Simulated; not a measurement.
# Atoms in Ta₂O₅

Ta₂O₅ (space group Pmmn, No. 59), with a = 3.838 Å, b = 12.992 Å and c = 3.869 Å. Cell and atoms were relaxed with PBEsol.

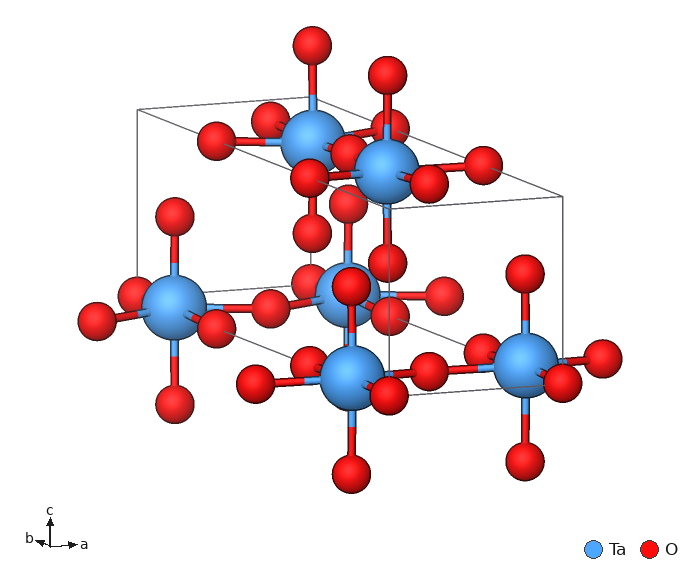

Thin lines mark the conventional cell. Atoms beyond the cell are drawn where they complete the neighbours of those inside.

Around each Ta lie six O, five at 1.88–1.99 Å and one at 2.19 Å. Taken together, the bonds run through the whole crystal in three dimensions.

The conventional cell holds 2 formula units in 192.9 Å³, which makes a density of 7.61 g/cm³. The structure is taken as given: this run doesn't tell whether it is the form that the compound takes at room conditions.

Cost of the run (cell relaxation, PBEsol, Ta2O5, 14 atoms, k-mesh 7×2×7, cutoff 420 eV): 3.2 min of wall time on 1 thread of Arm Neoverse V2, shared host.
